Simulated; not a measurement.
Run report: Si2H3OF, single-point calculation

System: Si2H3OF, SMILES F[Si]O[SiH3].
Method: RHF-CCSD(T), frozen core/def2-TZVPP.

The geometry is a minimum found at another level. The geometry comes from this level: PBE0-D4/def2-TZVP.

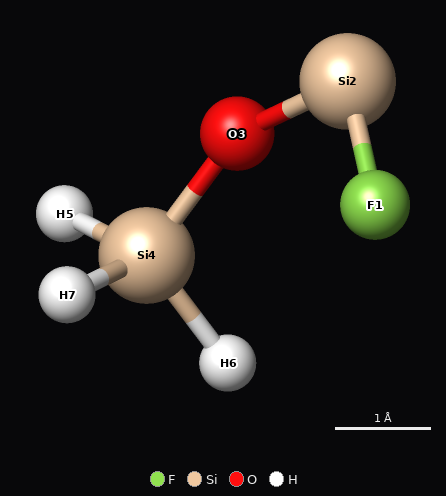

The structure as given in the input (ball-and-stick view, seen at a tilt; atoms are numbered from 1 in the order of the input). Bond lengths as drawn: F–Si 1.62 Å, H–Si 1.48 Å and O–Si 1.63 to 1.66 Å.

Results in brief:

| quantity | value |
| --- | --- |
| outcome | converged |
| total energy | −20542.0793 eV |
| mean-field energy | −20521.4081 eV |
| CCSD correlation | −19.9970 eV |
| (T) correction | −0.6742 eV |
| T1 diagnostic | 0.014 |
| SCF solution under orbital rotations | stable |
| hardware | 2 threads of Arm Neoverse V2, 23 GiB of memory available, shared host |
| wall time | 59 s (CPU time 1.9 min) |
| peak memory | 1.9 GiB |

The input:
```yaml
crystal:
  periodic: [false, false, false]
  atoms:
    - {symbol: F, position_ang: [0.639288, -1.829498, 1.608675]}
    - {symbol: Si, position_ang: [-0.428710, -2.165511, 0.441497]}
    - {symbol: O, position_ang: [-0.538268, -0.736460, -0.334595]}
    - {symbol: Si, position_ang: [-0.025556, 0.837137, -0.406731]}
    - {symbol: H, position_ang: [-0.705066, 1.480661, -1.555506]}
    - {symbol: H, position_ang: [-0.385726, 1.537825, 0.849986]}
    - {symbol: H, position_ang: [1.444049, 0.875846, -0.603326]}
basis:
  gaussian: {orbitals: def2-TZVPP}
correlation: {method: ccsd_t}
```

Run as:
```bash
dft run in.yaml --threads 2 --pin off --events-out ev --progress --plain --max-ram 4352MiB
```

Output:
```
Functional definition: HF
  name "HF"
  cite "Fock, Z. Phys. 61, 126 (1930) doi:10.1007/BF01340294"
  parent pbe
  exchange = exact_x
  correlation = 0
1124 factors; integrals over basis functions are off by at most 1.0e-3 eV
mean field evaluation 1: about -20517.3182 eV, gradient 4.5e1 eV
mean field evaluation 2: about -20517.5338 eV, gradient 4.5e1 eV
mean field evaluation 4: about -20521.3435 eV, gradient 3.1e0 eV
mean field evaluation 8: about -20521.4076 eV, gradient 3.4e-1 eV
mean field evaluation 16: about -20517.3203 eV, gradient 4.5e1 eV
mean field -20521.40805529 eV, -754.1478361220 hartree, gradient 4.2e-6 eV, S^2 0.000000; 0 other end points of the search recorded, 0 dependent functions left out
12 core orbitals not correlated: weight in the atoms' cores, before any rotation towards them, 1.000 or more for the frozen orbitals, at most 0.000 for the correlated occupied ones
reference -20521.40805529 eV, -754.1478361220 hartree; 12, 12 occupied and 164, 164 virtual orbitals, 1124 factors
second order -19.18440143 eV of doubles, -0.00000000 eV of singles
cycle   1  -19.34892596 eV  change   -1.6e-1 eV  update   1.1e-1
cycle   2  -19.87712644 eV  change   -5.3e-1 eV  update   3.6e-2
cycle   3  -20.01910294 eV  change   -1.4e-1 eV  update   2.0e-2
cycle   4  -19.99854298 eV  change    2.1e-2 eV  update   4.3e-3
cycle   5  -19.99627314 eV  change    2.3e-3 eV  update   1.8e-3
cycle   6  -19.99739518 eV  change   -1.1e-3 eV  update   5.2e-4
cycle   7  -19.99705818 eV  change    3.4e-4 eV  update   1.9e-4
cycle   8  -19.99697101 eV  change    8.7e-5 eV  update   5.7e-5
cycle   9  -19.99700593 eV  change   -3.5e-5 eV  update   1.9e-5
cycle  10  -19.99700915 eV  change   -3.2e-6 eV  update   6.7e-6
```

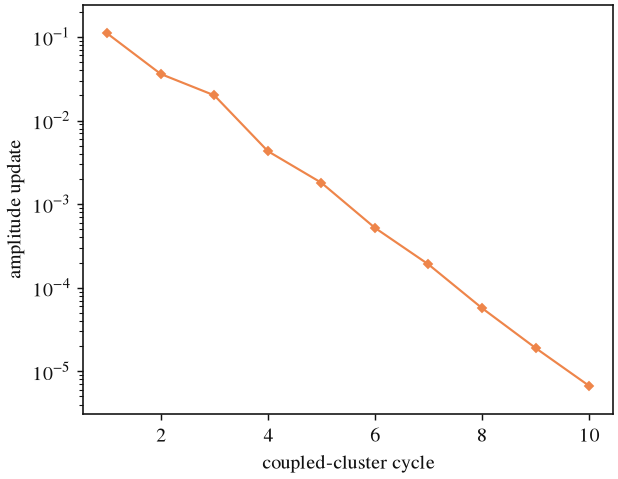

Convergence of the coupled-cluster equations: amplitude update against the coupled-cluster cycle. The residual falls at every step.

```
perturbative correction -0.67424556 eV, -0.0247780674 hartree
Total energy: -20542.07931001 eV, -754.9074907212 hartree
```
